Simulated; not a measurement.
**Preparing Ga2O3 (C2/m) as a host crystal**

Before any defect goes in: Ga2O3 (C2/m) at rest, and how it screens a charge.

Calculated with an electronic-structure code; plane-wave PAW DFT, r2SCAN; relaxation of the host's cell and atoms; PAW set soft_1, in the first sound run; inputs show where later runs differ.

## Step 1: Set-up

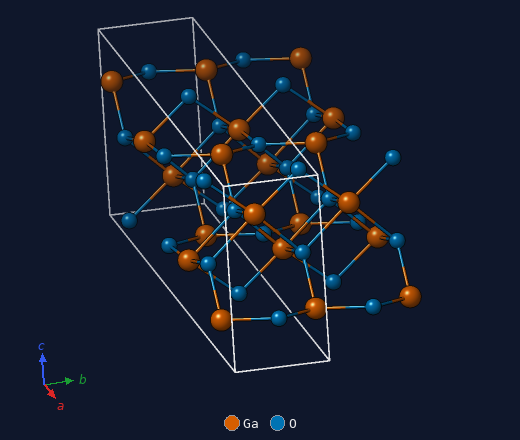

The cell as given, slightly off an axis (gallium orange, oxygen blue). 1×2×1 cells are drawn. This picture shows the conventional cell, with its axes. Some periodic images of atoms are drawn too.

## Step 2: Host cell relaxation

Lattice and positions are set free, within the symmetry that the program keeps.

The input, cell/input.yaml:

```yaml
crystal:
  lattice:
    - [6.1402367, -1.5237837, 0.0]
    - [6.1402367, 1.5237837, 0.0]
    - [-1.3841309, 0.0, 5.6503489]
  atoms:
    - { symbol: Ga, position: [0.3411617, 0.3411617, 0.68526966] }
    - { symbol: Ga, position: [0.6588383, 0.6588383, 0.31473034] }
    - { symbol: Ga, position: [0.9095256, 0.9095256, 0.205214] }
    - { symbol: Ga, position: [0.0904744, 0.0904744, 0.794786] }
    - { symbol: O, position: [0.50353087, 0.50353087, 0.74333591] }
    - { symbol: O, position: [0.49646913, 0.49646913, 0.25666409] }
    - { symbol: O, position: [0.82662894, 0.82662894, 0.43676984] }
    - { symbol: O, position: [0.17337106, 0.17337106, 0.56323016] }
    - { symbol: O, position: [0.16450498, 0.16450498, 0.10915408] }
    - { symbol: O, position: [0.83549502, 0.83549502, 0.89084592] }
basis:
  ecutwfc: 500
  xc_grid: 2
hamiltonian:
  xc: r2scan
  pseudopotentials: { kind: paw, paw: { folder: soft_1 } }
kpoints:
  mp_grid: { grid: [9, 9, 5] }
scf:
  occupations: { method: fixed }
  max_iter: 100
relax:
  f_tol: 0.005
  max_steps: 60
  cell: {}
output:
  forces: true
  stress: true
checkpoint:
  write: "../cell.run"
  compress: false
  write_wavefunctions: false
  write_every: 100000
```

Run with:

```
$ dft run input.yaml --threads 32 --pin off --max-ram 56524MiB --backend cuda --events-out ev --progress --plain --runs-dir out --max-vram 78GiB
```

Numbers of over 12 decimals in the logs are rounded to 6 here.

The log of the run:

```text
[...]
Engine: dft, aarch64-unknown-linux-gnu
[...]
Pseudopotential: Ga, paw, valence charge 13, recommended cutoff 500 eV (meta_gga), soft_1/Ga.paw
Pseudopotential: O, paw, valence charge 6, recommended cutoff 500 eV (meta_gga), soft_1/O.paw
Functional definition: r2SCAN
[...]
Crystal: 10 atoms, lattice volume = 105.734 Å³
Basis set: ecut = 500 eV, 2681 PW (Γ), FFT grids on a1−a2, a2, a3, exchange–correlation on 48×96×90 points (8 copies of the dense FFT grid, shifted against one another)
Bands: 54, of which v1, the nominal top of the filled ones, is band 44 counted from 1 (43 counted from 0)
[...]
Space group: C2/m (ITA 12), of the structure as read, at distance tolerance 4.7e-5 Å
k-points: 115 of 405
[...]
Functional: x = r2scan, c = r2scan; τ floored in thin density (d = 2e-4 eV/Å³)
[...]
automatic band count: iteration 3 solves 52 bands in place of 54: the levels show a gap, and the empty bands left out lie too high to hold charge; the band table lists the bands solved (type scf.n_ext [...]
[...]
SCF 1 converged in 10 iterations: F = -18577.866842 eV  dr2 = 3.02e-8
[...]
relax step   1: F+E_penalty+E_count = -18577.86684250 eV  Δ(F+E_penalty+E_count) = +0.000e0 eV  max|allowed force component| = 7.423e-2 eV/Å  Δτ_max = 0.0000 Å  P = -1.543 GPa  Ω = 105.734 Å³  (10 SCF [...]
[...]
Crystal: 10 atoms, lattice volume = 105.302 Å³
[...]
SCF 2 converged in 5 iterations: F = -18577.870690 eV  dr2 = 3.55e-7
[...]
SCF 6 converged in 5 iterations: F = -18577.871086 eV  dr2 = 1.98e-11
[...]
SCF converged after 5 iterations
[...]
--- Forces (eV/Å), atoms counted from 1 ---
[...]
--- Stress (GPa, compression-positive) ---
        0.019844       0.000000      -0.001715
        0.000000       0.000265      -0.000000
       -0.001694      -0.000000      -0.008466
  P = ⅓ Tr σ = 0.0039 GPa (0.039 kbar)
--- Band table (eV; the first three rows and the last of 115) ---
[...]
--- Relaxed structure (5 steps of the walk, 5 accepted, 1 SCFs on fresh bases) ---
[...]
```

Run time: 7.5 s. Hardware: 1 × NVIDIA GB200 with 32 threads of Arm Neoverse V2, shared host; peak memory 1.1 GiB.

Relaxation path:

```tsv
step	energy less that of the first step (eV)	largest force component (eV/Å)	pressure (GPa)	volume (Å³)
1	0.0000	0.0742	-1.54	105.73
2	-0.0038	0.0394	-0.66	105.30
3	-0.0049	0.0065	0.03	104.99
4	-0.0049	0.0116	-0.01	105.03
5	-0.0049	0.0021	0.00	105.01
6	-0.0042	0.0021	0.00	105.01
```

The log counts 1 steps on a newly chosen plane-wave basis, not all of them marked here; energy and pressure can jump at such steps.

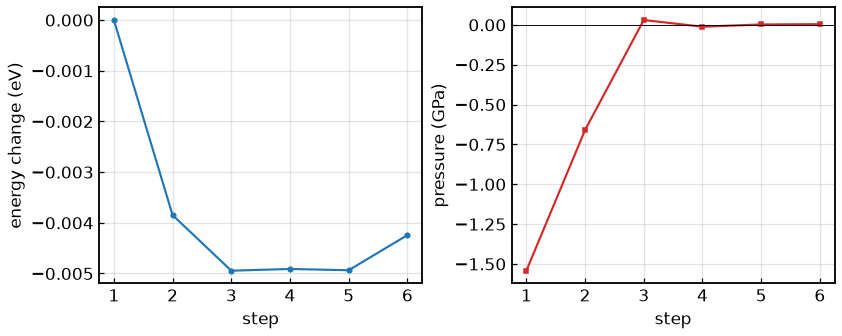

Energy and pressure along the relaxation.

```tsv
cell as run	before	after	change
a (Å)	6.326	6.312	-0.2 %
b (Å)	6.326	6.312	-0.2 %
c (Å)	5.817	5.808	-0.2 %
α (°)	103.35	103.39	+0.0 %
β (°)	103.35	103.39	+0.0 %
γ (°)	27.87	27.86	-0.1 %
volume (Å³/atom)	10.57	10.50	-0.7 %
```

This step gave:

```yaml
pressure: 0.003881 GPa
```

The relaxation ends with a largest force component of 0.0021 eV/Å and a pressure of 0.00 GPa.

## Step 3: Dielectric tensors of the host

The response to a uniform electric field gives the electronic dielectric tensor.

This step: plane-wave PAW DFPT, PBEsol; dielectric tensors, Born charges and zone-centre modes of the host; PAW set soft_1.

The input, eps/input.yaml:

```yaml
crystal:
  lattice:
    - [6.1265954155, -1.5194804787, -0.0026150466]
    - [6.1265954155, 1.5194804787, -0.0026150466]
    - [-1.3834622942, 0.0, 5.6409524212]
  atoms:
    - { symbol: Ga, position: [0.3412914738, 0.3412914738, 0.6855455686] }
    - { symbol: Ga, position: [0.6587085262, 0.6587085262, 0.3144544314] }
    - { symbol: Ga, position: [0.9094760976, 0.9094760976, 0.2051927019] }
    - { symbol: Ga, position: [0.0905239024, 0.0905239024, 0.7948072981] }
    - { symbol: O, position: [0.5037459962, 0.5037459962, 0.7438036944] }
    - { symbol: O, position: [0.4962540038, 0.4962540038, 0.2561963056] }
    - { symbol: O, position: [0.8266685284, 0.8266685284, 0.4364762482] }
    - { symbol: O, position: [0.1733314716, 0.1733314716, 0.5635237518] }
    - { symbol: O, position: [0.1641900411, 0.1641900411, 0.1091184621] }
    - { symbol: O, position: [0.8358099589, 0.8358099589, 0.8908815379] }
basis:
  ecutwfc: 420
hamiltonian:
  xc: pbesol
  pseudopotentials: { kind: paw, paw: { folder: soft_1 }, xc_functional: pbe }
kpoints:
  mp_grid: { grid: [8, 8, 4] }
scf:
  occupations: { method: fixed }
  max_iter: 100
phonons:
  method: dfpt
  dielectric: true
  rigid_motions: translations
```

The log of the run:

```text
[...]
Crystal: 10 atoms, lattice volume = 105.015 Å³
Basis set: ecut = 420 eV, 2041 PW (Γ), exchange–correlation on 90×90×80 points (8 copies of the dense FFT grid, shifted against one another)
Bands: 54, of which v1, the nominal top of the filled ones, is band 44 counted from 1 (43 counted from 0)
[...]
k-points: 132 of 256 (irreducible under 1 space group operation, time reversal used)
[...]
SCF iter   1: F=—  HF=-18344.102295 eV  |F-HF|=—  |Δ(HF+E_count)|=         —  Δρ=1.17e-1  dr2=6.51e0  ethr=3.10e-3  ⟨swp⟩=4.0  Hψ=20836  notcnv=0  defer=827
[...]
SCF iter   2: F=—  HF=-18342.454121 eV  |F-HF|=—  |Δ(HF+E_count)|=    1.65e0  Δρ=5.26e-2  dr2=1.37e0  ethr=3.10e-3  ⟨swp⟩=2.0  Hψ=13822  notcnv=0  defer=830
[...]
SCF iter  13: F=-18341.862711 eV  HF=-18341.862711 eV  |F-HF|=1.46e-11  |Δ(HF+E_count)|=  3.64e-12  Δρ=1.65e-7  dr2=2.70e-11  ethr=1.00e-12  ⟨swp⟩=12.6  Hψ=44763  notcnv=0
SCF 1 converged in 13 iterations: F = -18341.862711 eV  dr2 = 2.70e-11
[...]
SCF 1 converged in 6 iterations: F = -18341.686074 eV  dr2 = 7.12e-9
[...]
SCF converged after 13 iterations
[...]
```

Elapsed: 26 s, on 1 × NVIDIA GB200 with 32 threads; peak memory 5.6 GiB.

Reading the cycles: dr2 is the Hartree energy of the density residual (eV), the measure of convergence; HF is the Harris–Foulkes estimate of the energy, which meets the free energy F at convergence.

Electronic dielectric tensor:

```
4.07 0.00 0.00
0.00 4.18 0.00
0.00 0.00 4.18
```

Static dielectric tensor:

```
11.02  0.00 -0.83
 0.00 10.83  0.00
-0.83  0.00 13.62
```

The principal values of the electronic dielectric tensor are 4.07, 4.18 and 4.18. The principal values of the static dielectric tensor are 10.77, 10.83 and 13.87.

## Step 4: Primitive cell on a dense mesh

A dense mesh gives the host's converged energy, against which the supercell's sampling is tested.

This step: plane-wave PAW DFT, r2SCAN; single point of the host's primitive cell on a dense mesh; PAW set soft_1.

dense/input.yaml, as its differences from eps/input.yaml of step 3:

```diff
@@ -17,14 +17,11 @@
 basis:
-  ecutwfc: 420
+  ecutwfc: 500
+  xc_grid: 2
 hamiltonian:
-  xc: pbesol
-  pseudopotentials: { kind: paw, paw: { folder: soft_1 }, xc_functional: pbe }
+  xc: r2scan
+  pseudopotentials: { kind: paw, paw: { folder: soft_1 } }
 kpoints:
-  mp_grid: { grid: [8, 8, 4] }
+  mp_grid: { grid: [9, 9, 5] }
 scf:
-  occupations: { method: fixed }
-  max_iter: 100
-phonons:
-  method: dfpt
-  dielectric: true
-  rigid_motions: translations
+  occupations: { method: fermi_dirac, width: 0.01 }
+  max_iter: 80
```

The log of the run:

```text
[...]
Crystal: 10 atoms, lattice volume = 105.015 Å³
Basis set: ecut = 500 eV, 2667 PW (Γ), FFT grids on a1−a2, a2, a3, exchange–correlation on 48×96×90 points (8 copies of the dense FFT grid, shifted against one another)
Bands: 54, of which v1, the nominal top of the filled ones, is band 44 counted from 1 (43 counted from 0)
[...]
k-points: 115 of 405
[...]
SCF iter   2: F=—  HF=-18578.216291 eV  |F-HF|=—  |Δ(HF+E_count)|=    1.74e0  Δρ=6.09e-2  dr2=1.81e0  dr2_τ=6.76e-2  ethr=3.10e-3  ⟨swp⟩=2.0  Hψ=12894  notcnv=0  defer=488
[...]
SCF iter   9: F=—  HF=-18577.871086 eV  |F-HF|=—  |Δ(HF+E_count)|=   1.10e-8  Δρ=1.21e-5  dr2=1.10e-7  dr2_τ=9.15e-9  ethr=3.14e-9  ⟨swp⟩=2.0  Hψ=10735  notcnv=0  defer=258
SCF iter  10: F=-18577.871086 eV  HF=-18577.871086 eV  |F-HF|=5.72e-8  |Δ(HF+E_count)|=   2.53e-8  Δρ=6.67e-6  dr2=3.18e-8  dr2_τ=2.62e-9  ethr=1.19e-10  ⟨swp⟩=3.0  Hψ=14394  notcnv=0
SCF 1 converged in 10 iterations: F = -18577.871086 eV  dr2 = 3.18e-8
[...]
SCF converged after 10 iterations
Free energy (F): -18577.871086 eV
[...]
Fermi energy:    9.184432 eV
[...]
```

The job ended after 1.8 s (1 × NVIDIA GB200 with 32 threads; peak memory 1 GiB; 5.1 s of CPU time).

## Step 5: Self-consistent run

This step: plane-wave PAW DFT, r2SCAN; single point of the defect-free supercell, a test of its k-points; PAW set soft_1.

System of this step: Ga2O3 (C2/m). The cell holds 120 atoms: 48 Ga and 72 O. Cell: a = 12.253 Å, b = 9.117 Å, c = 11.616 Å, α = 90.0°, β = 103.8°, γ = 90.0°.

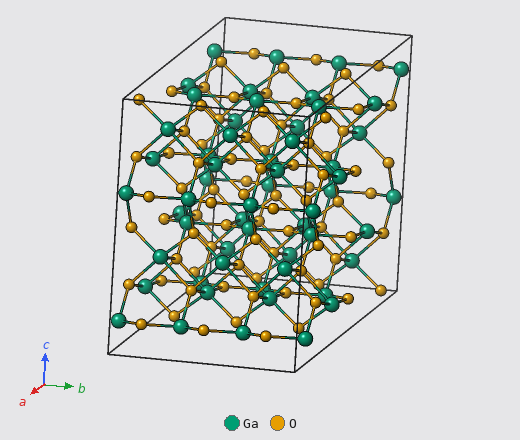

The cell of this step (gallium teal, oxygen orange). Some periodic images of atoms are drawn too.

The input, pristine.sampling/input.yaml:

```yaml
crystal:
  lattice:
    - [12.2531908311, 0.0, -0.0052300931]
    - [0.0, 9.1168828725, 0.0]
    - [-2.7669245884, 0.0, 11.2819048424]
  atoms:
    - { symbol: Ga, position: [0.3412914738, 0.0, 0.3427727843] }
    - { symbol: Ga, position: [0.8412914738, 0.1666666667, 0.3427727843] }
    - { symbol: Ga, position: [0.1587085262, 0.1666666667, 0.1572272157] }
    - { symbol: Ga, position: [0.6587085262, 0.0, 0.1572272157] }
    - { symbol: Ga, position: [0.4094760976, 0.1666666667, 0.102596351] }
    - { symbol: Ga, position: [0.9094760976, 0.0, 0.102596351] }
    - { symbol: Ga, position: [0.0905239024, 0.0, 0.397403649] }
    - { symbol: Ga, position: [0.5905239024, 0.1666666667, 0.397403649] }
    - { symbol: O, position: [0.0037459962, 0.1666666667, 0.3719018472] }
    - { symbol: O, position: [0.5037459962, 0.0, 0.3719018472] }
    - { symbol: O, position: [0.4962540038, 0.0, 0.1280981528] }
    - { symbol: O, position: [0.9962540038, 0.1666666667, 0.1280981528] }
    - { symbol: O, position: [0.3266685284, 0.1666666667, 0.2182381241] }
    - { symbol: O, position: [0.8266685284, 0.0, 0.2182381241] }
    - { symbol: O, position: [0.1733314716, 0.0, 0.2817618759] }
    - { symbol: O, position: [0.6733314716, 0.1666666667, 0.2817618759] }
    - { symbol: O, position: [0.1641900411, 0.0, 0.054559231] }
    - { symbol: O, position: [0.6641900411, 0.1666666667, 0.054559231] }
    - { symbol: O, position: [0.3358099589, 0.1666666667, 0.445440769] }
    - { symbol: O, position: [0.8358099589, 0.0, 0.445440769] }
    - { symbol: Ga, position: [0.3412914738, 0.0, 0.8427727843] }
    - { symbol: Ga, position: [0.8412914738, 0.1666666667, 0.8427727843] }
    - { symbol: Ga, position: [0.1587085262, 0.1666666667, 0.6572272157] }
    - { symbol: Ga, position: [0.6587085262, 0.0, 0.6572272157] }
    - { symbol: Ga, position: [0.4094760976, 0.1666666667, 0.602596351] }
    - { symbol: Ga, position: [0.9094760976, 0.0, 0.602596351] }
    - { symbol: Ga, position: [0.0905239024, 0.0, 0.897403649] }
    - { symbol: Ga, position: [0.5905239024, 0.1666666667, 0.897403649] }
    - { symbol: O, position: [0.0037459962, 0.1666666667, 0.8719018472] }
    - { symbol: O, position: [0.5037459962, 0.0, 0.8719018472] }
[... 84 atom lines left out ...]
    - { symbol: O, position: [0.1733314716, 0.6666666667, 0.7817618759] }
    - { symbol: O, position: [0.6733314716, 0.8333333333, 0.7817618759] }
    - { symbol: O, position: [0.1641900411, 0.6666666667, 0.554559231] }
    - { symbol: O, position: [0.6641900411, 0.8333333333, 0.554559231] }
    - { symbol: O, position: [0.3358099589, 0.8333333333, 0.945440769] }
    - { symbol: O, position: [0.8358099589, 0.6666666667, 0.945440769] }
basis:
  ecutwfc: 500
  xc_grid: 2
hamiltonian:
  xc: r2scan
  pseudopotentials: { kind: paw, paw: { folder: soft_1 } }
kpoints:
  mp_grid: { grid: [1, 1, 1], shift: [0.25, 0.25, 0.25] }
scf:
  occupations: { method: fermi_dirac, width: 0.01 }
  max_iter: 80
```

The log of the run:

```text
[...]
Crystal: 120 atoms, lattice volume = 1260.180 Å³
Basis set: ecut = 500 eV, 32007 PW (Γ), exchange–correlation on 180×144×180 points (8 copies of the dense FFT grid, shifted against one another)
Bands: 648, of which v1, the nominal top of the filled ones, is band 528 counted from 1 (527 counted from 0)
[...]
k-points: 1
[...]
SCF iter   2: F=—  HF=-222938.623999 eV  |F-HF|=—  |Δ(HF+E_count)|=    2.09e1  Δρ=6.09e-2  dr2=2.17e1  dr2_τ=8.07e-1  ethr=3.10e-3  ⟨swp⟩=2.0  Hψ=1271  notcnv=0  defer=116
[...]
SCF iter   9: F=—  HF=-222934.473107 eV  |F-HF|=—  |Δ(HF+E_count)|=   4.10e-7  Δρ=1.22e-5  dr2=1.36e-6  dr2_τ=1.10e-7  ethr=3.13e-9  ⟨swp⟩=2.0  Hψ=1060  notcnv=0  defer=80
SCF iter  10: F=-222934.473107 eV  HF=-222934.473108 eV  |F-HF|=5.93e-7  |Δ(HF+E_count)|=   2.77e-7  Δρ=6.37e-6  dr2=3.57e-7  dr2_τ=2.98e-8  ethr=9.47e-11  ⟨swp⟩=3.0  Hψ=1522  notcnv=0
SCF 1 converged in 10 iterations: F = -222934.473107 eV  dr2 = 3.57e-7
[...]
SCF converged after 10 iterations
Free energy (F): -222934.473107 eV
[...]
Fermi energy:    9.592179 eV
[...]
```

It took 2.2 s on 1 × NVIDIA GB200 with 32 threads; peak memory 1.5 GiB.

Numbers from this step:

- energy over dense mesh: -1.67e-4 eV/atom

## Step 6: Defect free supercell relaxed from its symmetric sites

This cell, the one that will hold the defects, is built from the relaxed host. Its coarser k-points can move the atoms a little, so it is relaxed from the symmetric sites, as the reference for the test of stability.

This step: plane-wave PAW DFT, r2SCAN; relaxation of the defect-free supercell from its symmetric sites; PAW set soft_1.

pristine.symmetric/input.yaml, as its differences from pristine.sampling/input.yaml of step 5:

```diff
@@ -54 +54,12 @@
   max_iter: 80
+output:
+  forces: true
+relax:
+  f_tol: 0.01
+  max_steps: 60
+  escape_saddle: false
+checkpoint:
+  write: "../pristine.symmetric.run"
+  compress: false
+  write_wavefunctions: false
+  write_every: 100000
```

The log of the run:

```text
[...]
Crystal: 120 atoms, lattice volume = 1260.180 Å³
Basis set: ecut = 500 eV, 32007 PW (Γ), exchange–correlation on 180×144×180 points (8 copies of the dense FFT grid, shifted against one another)
Bands: 648, of which v1, the nominal top of the filled ones, is band 528 counted from 1 (527 counted from 0)
[...]
k-points: 1
[...]
SCF iter   9: F=-222934.473107 eV  HF=-222934.473107 eV  |F-HF|=5.20e-7  |Δ(HF+E_count)|=   4.43e-7  Δρ=1.22e-5  dr2=1.37e-6  dr2_τ=1.10e-7  ethr=2.37e-10  ⟨swp⟩=2.0  Hψ=2201  notcnv=0
SCF 1 converged in 9 iterations: F = -222934.473107 eV  dr2 = 1.37e-6
[...]
relax step   1: F+E_penalty+E_count = -222934.47310678 eV  Δ(F+E_penalty+E_count) = +0.000e0 eV  max|allowed force component| = 1.736e-3 eV/Å  Δτ_max = 0.0000 Å  (9 SCF iters, dr2 threshold 2.50e-6 eV [...]
[...]
SCF iter   1: F=—  HF=-222934.473107 eV  |F-HF|=—  |Δ(HF+E_count)|=         —  Δρ=1.22e-5  dr2=1.37e-6  dr2_τ=1.09e-7  ethr=1.29e-10  ⟨swp⟩=1.0  Hψ=1554  notcnv=0  defer=80
[...]
relax step   2: F+E_penalty+E_count = -222934.47310732 eV  Δ(F+E_penalty+E_count) = -5.355e-7 eV  max|allowed force component| = 1.666e-3 eV/Å  Δτ_max = 0.0000 Å  (4 SCF iters, accepted)
[...]
SCF 3 converged in 2 iterations: F = -222934.473107 eV  dr2 = 1.22e-9
SCF converged after 2 iterations
[...]
```

Run time: 3.5 s. Hardware: 1 × NVIDIA GB200 with 32 threads; peak memory 1.5 GiB; 8.3 s of CPU time.

Hardly anything moved in the relaxation; the energy changed by under 0.2 meV an atom.

## Step 7: Defect free supercell relaxed from displaced atoms

This step: plane-wave PAW DFT, r2SCAN; relaxation of the defect-free supercell from random displacements, a test of the host's stability; PAW set soft_1.

pristine.rattled/input.yaml, as its differences from pristine.symmetric/input.yaml of step 6:

```diff
@@ -58,6 +58,6 @@
   f_tol: 0.01
-  max_steps: 60
-  escape_saddle: false
+  max_steps: 120
+  random_displacement: { amplitude: 0.08, seed: 6457 }
 checkpoint:
-  write: "../pristine.symmetric.run"
+  write: "../pristine.rattled.run"
   compress: false
```

The log of the run:

```text
[...]
Crystal: 120 atoms, lattice volume = 1260.180 Å³
Basis set: ecut = 500 eV, 32007 PW (Γ), exchange–correlation on 180×144×180 points (8 copies of the dense FFT grid, shifted against one another)
Bands: 648, of which v1, the nominal top of the filled ones, is band 528 counted from 1 (527 counted from 0)
[...]
k-points: 1
[...]
SCF 1 converged in 9 iterations: F = -222927.912750 eV  dr2 = 2.02e-6
[...]
relax step   1: F+E_penalty+E_count = -222927.91274958 eV  Δ(F+E_penalty+E_count) = +0.000e0 eV  max|allowed force component| = 3.948e0 eV/Å  Δτ_max = 0.0000 Å  (9 SCF iters, dr2 threshold 2.50e-6 eV, [...]
[...]
relax step   5: F+E_penalty+E_count = -222934.47303625 eV  Δ(F+E_penalty+E_count) = -1.618e-7 eV  max|allowed force component| = 3.710e-3 eV/Å  Δτ_max = 0.0000 Å  (2 SCF iters, accepted)
[...]
SCF 6 converged in 2 iterations: F = -222934.473036 eV  dr2 = 8.16e-9
SCF converged after 2 iterations
[...]
```

It took 6.6 s on 1 × NVIDIA GB200 with 32 threads; peak memory 1.5 GiB; 19 s of CPU time.

The steps of the relaxation:

```tsv
step	energy less that of the first step (eV)	largest force component (eV/Å)
1	0.0000	3.9480
2	-4.5256	1.9103
3	-6.5544	0.0639
4	-6.5603	0.0037
5	-6.5603	0.0037
```

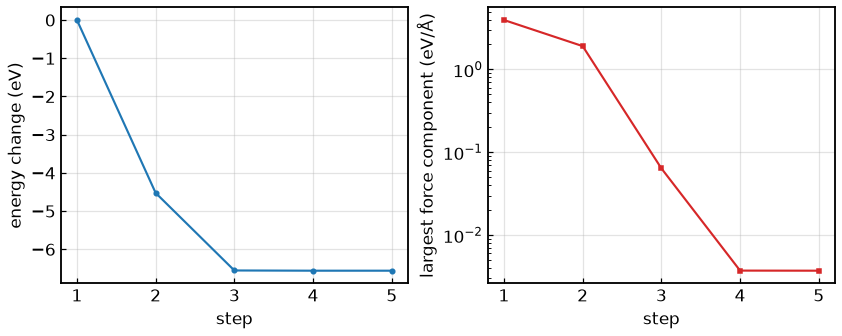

Energy and largest force along the relaxation.

The relaxation ends 55 meV an atom lower than the displaced start, with a largest force component of 0.0037 eV/Å.

## Step 8: Outcome

| Property | Result |
| --- | --- |
| primitive cell vectors, lengths | 6.312, 6.312, 5.808 Å |
| electronic dielectric constant | principal values (4.07, 4.18, 4.18) |
| static dielectric constant | principal values (10.77, 10.83, 13.87) |
| gap on the k-mesh of the response run (PBEsol) | 2.29 eV |
| supercell relaxed in its symmetry less the displaced and relaxed one | 0.000 eV |
| energy an atom at one point at (¼, ¼, ¼) less that on the dense mesh | 0.000 eV |

What this shows: Step 7: The energy fell by 6.560 eV from the randomly displaced start; the atoms end within 0.005 Å of the sites as typed, once the mean shift is taken out. The displaced cell ends within 0.01 eV of the symmetric one relaxed in its symmetry, so no lower structure shows in this supercell. The k-mesh can miss the band edges, so this gap is an upper bound at this level. All at zero temperature.

[Logs are printed without paths, hosts, clocks, repeated set-up lines and the standing remarks that a program may print on its own settings, such as how far it seeks lower states.]

[Hosts, paths, dates, database ids (printed as entryN), source tags and the programs' standing remarks are cut or masked in the printed files.]

[Runs of the host that timed out are not shown.]

[For some hosts the program warned that the k-mesh of the response run may be too coarse for force constants and the static dielectric constant; such warnings are not always shown.]

[The program warned that the k-mesh of a response run behind this text may be too coarse: force constants, and the static dielectric constant and all else formed from them, are not shown converged.]
